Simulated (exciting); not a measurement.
# Electron–core-hole interaction in the Ag L₃ spectrum of Ag3SI

Wanted: the near-edge spectrum and the bound core excitons at the Ag L₃ edge of Ag3SI.

Calculated with exciting sodium; X-ray absorption, core-level Bethe-Salpeter equation, exchange and statically screened direct term, Tamm-Dancoff, all-electron LAPW+lo LDA.

**1. Set-up**

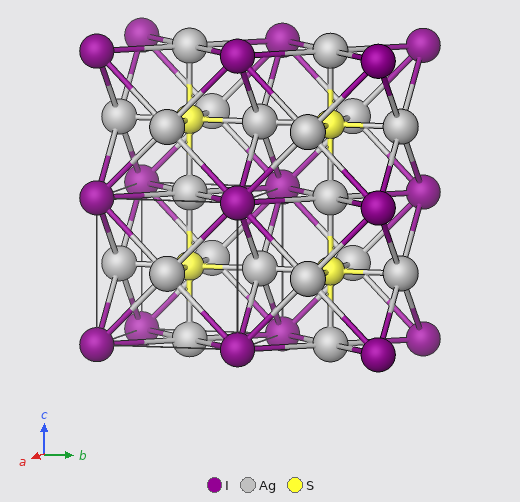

Start, viewed slightly off an axis; iodine purple, silver light grey, sulfur yellow. 1×2×2 cells are drawn. Some periodic images of atoms are drawn too.

Coordinates:

```xyz
5
Lattice="4.8900 0.0000 0.0000 0.0000 4.8900 0.0000 0.0000 0.0000 4.8900" Properties=species:S:1:pos:R:3 pbc="T T T"
I     0.0000    0.0000    0.0000
Ag    2.4450    0.0000    2.4450
Ag    0.0000    2.4450    2.4450
Ag    2.4450    2.4450    0.0000
S     2.4450    2.4450    2.4450
```

Differences between curves are given as r.m.s. difference over r.m.s. height.

**2. Ground state**

The species files are the program's own, with muffin-tin radii set in the input.

The input, input.xml:

```
<input>
  <title>Ag3SI</title>
  <structure speciespath="." autormt="false" epslat="1.0e-5">
    <crystal>
      <basevect>9.2407607477 0.0000000000 0.0000000000</basevect>
      <basevect>0.0000000000 9.2407607477 0.0000000000</basevect>
      <basevect>0.0000000000 0.0000000000 9.2407607477</basevect>
    </crystal>
    <species speciesfile="I.xml" rmt="2.300">
      <atom coord="0.0000000000 0.0000000000 0.0000000000"/>
    </species>
    <species speciesfile="Ag.xml" rmt="2.240">
      <atom coord="0.5000000000 0.0000000000 0.5000000000"/>
      <atom coord="0.0000000000 0.5000000000 0.5000000000"/>
      <atom coord="0.5000000000 0.5000000000 0.0000000000"/>
    </species>
    <species speciesfile="S.xml" rmt="2.242">
      <atom coord="0.5000000000 0.5000000000 0.5000000000"/>
    </species>
  </structure>
  <groundstate do="fromscratch" xctype="LDA_PW" ngridk="3 3 3" rgkmax="7" gmaxvr="14" nempty="8" swidth="0.001" maxscl="100" epsengy="1e-5"/>
</input>
```

Command:

```bash
> OMP_NUM_THREADS=1 mpirun -n 4 exciting
```

Numbers of over 12 decimals in the logs are rounded to 6 here.

Log:

```text
EXCITING SODIUM started
********************************************************************************
* Ground-state run starting from atomic densities                              *
********************************************************************************
+ Starting initialization                                                      +
[... lattice and species ...]
 Spin treatment                             :    spin-unpolarised
 Number of Bravais lattice symmetries       :      48
[...]
+ Self-consistent loop stopped                                                 +
 STATE.OUT is written
********************************************************************************
* Groundstate module stopped                                                   *
********************************************************************************
 Total time spent (seconds)                 :        44.37
- CAUTION! Warnings have been written in file WARNING.OUT !                    -
| EXCITING SODIUM stopped                                                      =
[key lines of the parts left out:]
Total energy                               :    -23448.55978208
Fermi energy                               :         0.16969323
```

Run time: 46 s. Hardware: 4 MPI ranks of Intel Xeon at 2.70GHz, shared host.

The warnings file holds hints only, no warning.

The mesh shows a gap of 0.85 eV. Core levels (Dirac, from the valence top):

```
atom  level  energy (eV)
  Ag  2s1/2      -3718.7
  Ag  2p1/2      -3457.6
  Ag  2p3/2      -3282.5
  Ag  3s1/2       -677.8
  Ag  3p1/2       -573.8
  Ag  3p3/2       -542.9
  Ag  3d3/2       -358.1
  Ag  3d5/2       -351.9
```

**3. A richer basis for the empty states**

Each species file gets more local orbitals, built from u and its energy derivative at 0.15 Ha and u at 0.9 Ha.

input.xml is that of step 2.

The input, SPECIES.xml, added lines:

```
<lo l="L">  <!-- L = 0, 1, 2 -->
  <wf matchingOrder="0" trialEnergy="0.1500" searchE="false"/>
  <wf matchingOrder="1" trialEnergy="0.1500" searchE="false"/>
  <wf matchingOrder="0" trialEnergy="0.9000" searchE="false"/>
</lo>
```

Command:

```bash
> OMP_NUM_THREADS=1 mpirun -n 4 exciting
```

Log:

```text
EXCITING SODIUM started
********************************************************************************
* Ground-state run starting from atomic densities                              *
********************************************************************************
+ Starting initialization                                                      +
[... lattice and species ...]
 Spin treatment                             :    spin-unpolarised
 Number of Bravais lattice symmetries       :      48
[...]
+ Self-consistent loop stopped                                                 +
 STATE.OUT is written
********************************************************************************
* Groundstate module stopped                                                   *
********************************************************************************
 Total time spent (seconds)                 :        44.96
- CAUTION! Warnings have been written in file WARNING.OUT !                    -
| EXCITING SODIUM stopped                                                      =
[key lines of the parts left out:]
Total energy                               :    -23448.56134344
Fermi energy                               :         0.17014972
```

The job ended after 46 s (4 MPI ranks).

Against the first ground state the total energy moves by -8 meV an atom and the gap by 0.00 eV.

**4. Screening, kernels and BSE for Ag atom 2**

The absorber has 2 S at 2.44 Å (linear, site symmetry 4/mmm).

input.xml, as its differences from that of step 3:

```diff
@@ -20,3 +20,19 @@
   </structure>
-  <groundstate do="fromscratch" xctype="LDA_PW" ngridk="3 3 3" rgkmax="7" gmaxvr="14" nempty="8" swidth="0.001" maxscl="100" epsengy="1e-5"/>
+  <groundstate do="skip" xctype="LDA_PW" ngridk="3 3 3" rgkmax="7" gmaxvr="14" nempty="8" swidth="0.001" maxscl="100" epsengy="1e-5"/>
+  <xs xstype="BSE" ngridk="3 3 3" ngridq="3 3 3" vkloff="0.097 0.273 0.493" rgkmax="7" nempty="44" gqmax="3" lmaxapwwf="5" lmaxemat="3" broad="0.04410" tevout="true">
+    <energywindow intv="120.219 121.836" points="439"/>
+    <screening screentype="full" nempty="72"/>
+    <BSE xas="true" xasspecies="2" xasatom="1" xasedge="L3" bsetype="singlet" nstlxas="1 40"/>
+    <qpointset>
+      <qpoint>0 0 0</qpoint>
+    </qpointset>
+    <plan>
+      <doonly task="xsgeneigvec"/>
+      <doonly task="writepmatxs"/>
+      <doonly task="scrgeneigvec"/>
+      <doonly task="scrwritepmat"/>
+      <doonly task="screen"/>
+      <doonly task="scrcoulint"/>
+    </plan>
+  </xs>
 </input>
```

The input, input.xml for the exchange start (cutoff and plan only):

```
  gqmax="2"
  <plan>
    <doonly task="exccoulint"/>
  </plan>
```

The input, input.xml for the last start (plan only):

```
  <plan>
    <doonly task="bse"/>
  </plan>
```

Command:

```bash
> OMP_NUM_THREADS=1 mpirun -n 4 exciting
> OMP_NUM_THREADS=1 mpirun -n 4 exciting
> OMP_NUM_THREADS=4 exciting
```

Log:

```text
| EXCITING SODIUM started for task xsgeneigvec ( 301)                          =
One-shot GS runs for BSE calculations
One-shot GS runs for k+qmt/2 grids
Info(xsgeneigvec): Generating eigenvectors for Q-point      1
Info(xsgeneigvec): Generation of eigenvectors finished
| EXCITING SODIUM started for task writepmatxs ( 320)                          =
Info(writepmatxs): Momentum matrix elements finished
| EXCITING SODIUM started for task scrgeneigvec ( 401)                         =
One-shot GS runs for BSE calculations
One-shot GS runs for k+qmt/2 grids
[...]
Info(setup_bse_block): Setting up RR part of hamiltonian
Info(setup_bse_block): Singlet spin state
Info(bse): Diagonalizing RR Hamiltonian (TDA)
Info(bse): Invoking Lapack routine ZHEEVR
      4320 eigen solutions found in the interval:
         i1=       1 i2=    4320
Info(bse): Writing excition energies and oscillator strengths to text file.
Info(makespectrum_dist): Making spectrum using formula for coupling with time reversed AR basis.
Info(makespectrum_dist): Using formalism for vanishing momentum transfer.
Info(writederived): Writing quantities derived from the macroscopic dielectric function.
Info(bselauncher): Spectrum finished for iqmt=  1
Info(bselauncher): All done for BSE type singlet
```

It took 16 min on 4 MPI ranks.

Wall time by task: xsgeneigvec 9.4 s, writepmatxs 13 s, scrgeneigvec 7.5 s, scrwritepmat 11 s, screen 77 s, scrcoulint 2.8 min, exccoulint 10 min, bse 91 s.

The Ag L₃ spectrum of Ag atom 2 (energy from the Kohn–Sham onset, core level to the lowest empty state found on the meshes used, 3283.32 eV; the ground-state mesh sets it, and the shifted mesh has its lowest transition 0.35 eV above it; Im ε scaled to the maximum of the singlet run; cut below the end of the band set):

```
E (eV)  Im ε
  -8.0  0.03
  -7.0  0.04
  -6.0  0.04
  -5.0  0.05
  -4.0  0.07
  -3.0  0.09
  -2.0  0.13
  -1.0  0.21
   0.0  0.39
   1.0  0.58
   2.0  0.68
   3.0  0.77
   4.0  0.80
   5.0  0.71
   6.0  0.70
   7.0  0.78
   8.0  0.93
   9.0  0.99
  10.0  0.93
  11.0  0.86
  12.0  0.80
  13.0  0.74
  14.0  0.76
  15.0  0.82
  16.0  0.88
  17.0  0.89
  18.0  0.87
  19.0  0.79
```

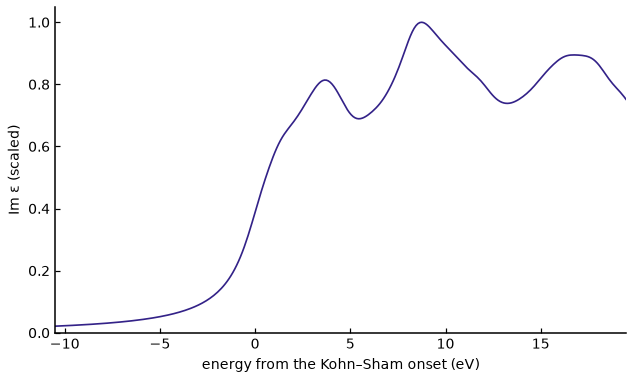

The Ag L₃ edge of Ag atom 2.

Maxima (height): 3.6 eV (0.81), 8.8 eV (1.00) and 16.8 eV (0.89).

The Hamiltonian has 4320 rows. The lowest groups of eigenvalues and the brightest ones, on the scale above (the program counts from the shifted mesh's onset, 0.35 eV higher). Core spinors bring spin-forbidden partners, so dark means forbidden by spin or by symmetry, and the shifted mesh splits states that symmetry would keep together:

```csv
energy (eV),states within 10 meV,relative strength
0.089,4,0.0075
0.248,4,1.00
0.551,4,0.22
0.640,4,0.016
0.677,4,0.055
0.870,4,0.025
2.873,8,0.52
3.449,4,0.51
3.522,4,0.48
8.156,4,0.60
8.234,4,0.67
10.354,8,0.49
```

**5. Independent particles**

input.xml, as its differences from that of step 4:

```diff
@@ -24,3 +24,3 @@
     <screening screentype="full" nempty="72"/>
-    <BSE xas="true" xasspecies="2" xasatom="1" xasedge="L3" bsetype="singlet" nstlxas="1 40"/>
+    <BSE xas="true" xasspecies="2" xasatom="1" xasedge="L3" bsetype="IP" nstlxas="1 40"/>
     <qpointset>
@@ -29,8 +29,3 @@
     <plan>
-      <doonly task="xsgeneigvec"/>
-      <doonly task="writepmatxs"/>
-      <doonly task="scrgeneigvec"/>
-      <doonly task="scrwritepmat"/>
-      <doonly task="screen"/>
-      <doonly task="scrcoulint"/>
+      <doonly task="bse"/>
     </plan>
```

Command:

```bash
> OMP_NUM_THREADS=4 exciting
```

Log:

```text
| EXCITING SODIUM started for task bse ( 445)                                  =
Info(bselauncher): Init time:    1.279577
Info(bselauncher): Setting up and diagonalizing BSE Hamiltonian.
Info(bselauncher): Using momentum transfer vectors from list :   1 to  1
Info(bselauncher): Distributing qmt-points over   1 processes.
Info(bselauncher): BSE type: IP
Info(bselauncher): Momentum transfer list index: iqmt=  1
Info(bselauncher): Momentum transfer: vqmtl=   0.000   0.000   0.000
Info(bse): Inspecting occupations...
Info(setranges_modxs): Number of non-reduced k-points:       27
[...]
highest unoccupied state:  80
  Opening gap with a scissor of:      0.000/H      0.000/eV
Info(select_transitions): Number of participating transitions:    4320
Info(bse): Selecting transitions...
Info(bse):bsegap (eV):  3283.667032
Info(bse): IP requested, nothing much to do
Info(bse): Writing excition energies and oscillator strengths to text file.
Info(makespectrum_dist): Making spectrum using formula for coupling with time reversed AR basis.
Info(makespectrum_dist): Using formalism for vanishing momentum transfer.
Info(writederived): Writing quantities derived from the macroscopic dielectric function.
Info(bselauncher): Spectrum finished for iqmt=  1
Info(bselauncher): All done for BSE type IP
```

Run time: 3 s. Hardware: 4 threads.

Maxima (height): 4.5 eV (0.70), 10.0 eV (0.88) and 18.3 eV (1.03). Against the singlet run the r.m.s. difference is 18 %. Moving the earlier curve by +1.3 eV leaves 11 %. The highest maximum lies at 18.3 eV (1.03), against 8.8 eV (1.00).

**6. Exchange alone**

input.xml, as its differences from that of step 5:

```diff
@@ -24,3 +24,3 @@
     <screening screentype="full" nempty="72"/>
-    <BSE xas="true" xasspecies="2" xasatom="1" xasedge="L3" bsetype="IP" nstlxas="1 40"/>
+    <BSE xas="true" xasspecies="2" xasatom="1" xasedge="L3" bsetype="RPA" nstlxas="1 40"/>
     <qpointset>
```

Command:

```bash
> OMP_NUM_THREADS=4 exciting
```

Log:

```text
| EXCITING SODIUM started for task bse ( 445)                                  =
Info(bselauncher): Init time:    1.645109
Info(bselauncher): Setting up and diagonalizing BSE Hamiltonian.
Info(bselauncher): Using momentum transfer vectors from list :   1 to  1
Info(bselauncher): Distributing qmt-points over   1 processes.
Info(bselauncher): BSE type: RPA
Info(bselauncher): Momentum transfer list index: iqmt=  1
Info(bselauncher): Momentum transfer: vqmtl=   0.000   0.000   0.000
Info(bse): Inspecting occupations...
Info(setranges_modxs): Number of non-reduced k-points:       27
[...]
Info(setup_bse_block): Setting up RR part of hamiltonian
Info(setup_bse_block): Using RPA approximation
Info(bse): Diagonalizing RR Hamiltonian (TDA)
Info(bse): Invoking Lapack routine ZHEEVR
      4320 eigen solutions found in the interval:
         i1=       1 i2=    4320
Info(bse): Writing excition energies and oscillator strengths to text file.
Info(makespectrum_dist): Making spectrum using formula for coupling with time reversed AR basis.
Info(makespectrum_dist): Using formalism for vanishing momentum transfer.
Info(writederived): Writing quantities derived from the macroscopic dielectric function.
Info(bselauncher): Spectrum finished for iqmt=  1
Info(bselauncher): All done for BSE type RPA
```

Wall time 1.7 min (4 threads).

Maxima (height): 4.5 eV (0.70), 10.0 eV (0.88) and 18.3 eV (1.03). The spectrum is that of the independent-particle run within 1 %.

**7. Another input**

In this try the input is made faulty on purpose, to show what that does.

input.xml, as its differences from that of step 6:

```diff
@@ -21,6 +21,6 @@
   <groundstate do="skip" xctype="LDA_PW" ngridk="3 3 3" rgkmax="7" gmaxvr="14" nempty="8" swidth="0.001" maxscl="100" epsengy="1e-5"/>
-  <xs xstype="BSE" ngridk="3 3 3" ngridq="3 3 3" vkloff="0.097 0.273 0.493" rgkmax="7" nempty="44" gqmax="3" lmaxapwwf="5" lmaxemat="3" broad="0.04410" tevout="true">
+  <xs xstype="BSE" ngridk="2 2 2" ngridq="2 2 2" vkloff="0 0 0" rgkmax="7" nempty="44" gqmax="3" lmaxapwwf="5" lmaxemat="3" broad="0.04410" tevout="true">
     <energywindow intv="120.219 121.836" points="439"/>
     <screening screentype="full" nempty="72"/>
-    <BSE xas="true" xasspecies="2" xasatom="1" xasedge="L3" bsetype="RPA" nstlxas="1 40"/>
+    <BSE xas="true" xasspecies="2" xasatom="1" xasedge="L3" bsetype="singlet" nstlxas="1 40"/>
     <qpointset>
@@ -29,3 +29,8 @@
     <plan>
-      <doonly task="bse"/>
+      <doonly task="xsgeneigvec"/>
+      <doonly task="writepmatxs"/>
+      <doonly task="scrgeneigvec"/>
+      <doonly task="scrwritepmat"/>
+      <doonly task="screen"/>
+      <doonly task="scrcoulint"/>
     </plan>
```

The input, input.xml for the exchange start (cutoff and plan only):

```
  gqmax="2"
  <plan>
    <doonly task="exccoulint"/>
  </plan>
```

The input, input.xml for the last start (plan only):

```
  <plan>
    <doonly task="bse"/>
  </plan>
```

Command:

```bash
> OMP_NUM_THREADS=1 mpirun -n 4 exciting
> OMP_NUM_THREADS=1 mpirun -n 4 exciting
> OMP_NUM_THREADS=4 exciting
```

Log:

```text
| EXCITING SODIUM started for task xsgeneigvec ( 301)                          =
One-shot GS runs for BSE calculations
One-shot GS runs for k+qmt/2 grids
Info(xsgeneigvec): Generating eigenvectors for Q-point      1
Info(xsgeneigvec): Generation of eigenvectors finished
| EXCITING SODIUM started for task writepmatxs ( 320)                          =
Info(writepmatxs): Momentum matrix elements finished
| EXCITING SODIUM started for task scrgeneigvec ( 401)                         =
One-shot GS runs for BSE calculations
One-shot GS runs for k+qmt/2 grids
[...]
Info(setup_bse_block): Setting up RR part of hamiltonian
Info(setup_bse_block): Singlet spin state
Info(bse): Diagonalizing RR Hamiltonian (TDA)
Info(bse): Invoking Lapack routine ZHEEVR
      1280 eigen solutions found in the interval:
         i1=       1 i2=    1280
Info(bse): Writing excition energies and oscillator strengths to text file.
Info(makespectrum_dist): Making spectrum using formula for coupling with time reversed AR basis.
Info(makespectrum_dist): Using formalism for vanishing momentum transfer.
Info(writederived): Writing quantities derived from the macroscopic dielectric function.
Info(bselauncher): Spectrum finished for iqmt=  1
Info(bselauncher): All done for BSE type singlet
```

It took 4.7 min on 4 MPI ranks.

Wall time by task: xsgeneigvec 7.3 s, writepmatxs 8.4 s, scrgeneigvec 4.3 s, scrwritepmat 8.3 s, screen 31 s, scrcoulint 38 s, exccoulint 3 min, bse 3.8 s.

The input has a fault: a coarse mesh through the zone centre samples only symmetric points. In all it changes the k mesh from 3×3×3 to 2×2×2 and mesh offset from shifted to 0 0 0. The spectrum differs from the singlet run by 11 % r.m.s. The highest maximum lies at 8.1 eV (0.96), against 8.8 eV (1.00). The first bright state moves from 0.25 to -0.34 eV. The lowest bare transition of this run lies at 0.00 eV, against 0.35. A coarse mesh samples few band energies, and it inflates the long-range part of the attraction. Symmetric points repeat the same band energies.

```csv
E (eV),first run,this run
-8.0,0.03,0.03
-7.0,0.04,0.03
-6.0,0.04,0.04
-5.0,0.05,0.05
-4.0,0.07,0.07
-3.0,0.09,0.09
-2.0,0.13,0.14
-1.0,0.21,0.24
0.0,0.39,0.35
1.0,0.58,0.42
2.0,0.68,0.52
3.0,0.77,0.80
4.0,0.80,0.90
5.0,0.71,0.76
6.0,0.70,0.74
7.0,0.78,0.83
8.0,0.93,0.96
9.0,0.99,0.85
10.0,0.93,0.73
11.0,0.86,0.79
12.0,0.80,0.82
13.0,0.74,0.81
14.0,0.76,0.74
15.0,0.82,0.87
16.0,0.88,0.90
17.0,0.89,0.91
18.0,0.87,0.93
19.0,0.79,0.79
```

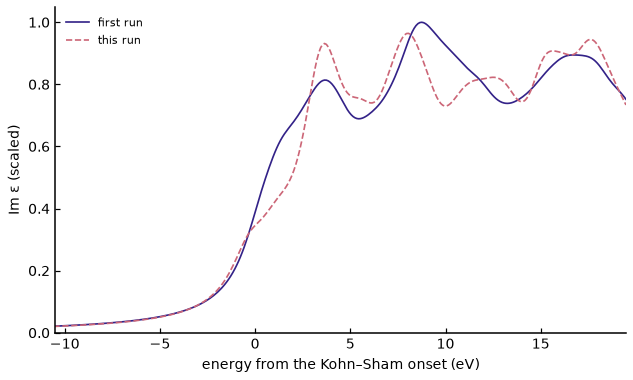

This run beside the first singlet run.

**8. The levels of theory side by side**

```csv
level,curve passes 0.15 (eV),highest maximum (eV),its height
IP,-0.4,18.3,1.03
RPA,-0.4,18.3,1.03
singlet,-1.7,8.8,1.00
```

```
E (eV)    IP   RPA  singlet
  -8.0  0.02  0.02     0.03
  -7.0  0.03  0.03     0.04
  -6.0  0.03  0.03     0.04
  -5.0  0.04  0.04     0.05
  -4.0  0.05  0.05     0.07
  -3.0  0.06  0.06     0.09
  -2.0  0.08  0.08     0.13
  -1.0  0.11  0.11     0.21
   0.0  0.18  0.18     0.39
   1.0  0.32  0.32     0.58
   2.0  0.48  0.48     0.68
   3.0  0.58  0.58     0.77
   4.0  0.67  0.67     0.80
   5.0  0.68  0.68     0.71
   6.0  0.60  0.60     0.70
   7.0  0.62  0.62     0.78
   8.0  0.70  0.70     0.93
   9.0  0.84  0.84     0.99
  10.0  0.88  0.88     0.93
  11.0  0.87  0.87     0.86
  12.0  0.85  0.85     0.80
  13.0  0.79  0.79     0.74
  14.0  0.76  0.76     0.76
  15.0  0.80  0.80     0.82
  16.0  0.89  0.89     0.88
  17.0  0.97  0.97     0.89
  18.0  1.02  1.02     0.87
  19.0  1.01  1.01     0.79
```

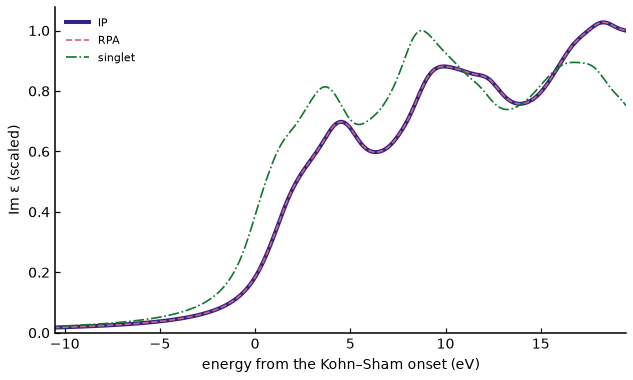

The spectrum at each level.

**9. Results**

- absorber and edge: Ag L₃, atom 2
- surroundings: 2 S at 2.44 Å (linear, site symmetry 4/mmm)
- first bright state: 0.25 eV from the Kohn–Sham onset, on this mesh
- highest maximum: 8.8 eV
- cost of the BSE run: 16 min on 4 MPI ranks of Intel Xeon at 2.70GHz, shared host; the last task ran on as many threads

What this shows: Is a core exciton bound? Undecided on this mesh: the first bright state (over 5 % of the brightest) lies at 0.25 eV from the Kohn–Sham onset and at -0.10 eV from the lowest bare transition of its own mesh; weaker or dark states reach down to 0.09 eV. Exchange alone changes the independent-particle spectrum by 0.0 % r.m.s. A mesh of 27 points doesn't converge binding energies, and fine structure above the first lines is partly noise of the mesh. Exchange and the short-range direct term aren't converged in the kernel cutoff. The zero comes from the unshifted 3×3×3 ground-state mesh; it is exact only where the band minimum lies on that mesh. The conduction states carry no spin here, so the exchange coupling to the spinor core hole is only partly held. This core level is treated alone, with no coupling to its spin–orbit partner. The Kohn–Sham onset, 3283 eV, is no photon energy (tabulated edge of the element: 3351 eV): the scale needs a rigid shift. Bands and screening come from semilocal DFT, whose small gap overscreens. Vibrations and energy-dependent lifetimes are left out. The structure is a published determination, not relaxed.

[Banner, clock and machine lines of the logs are left out without a mark of their own.]

[Logs are printed without paths, hosts, clocks, repeated set-up lines and the standing remarks that a program may print on its own settings, such as how far it seeks lower states.]

[Hosts, paths, dates, database ids (printed as entryN), source tags and the programs' standing remarks are cut or masked in the printed files.]
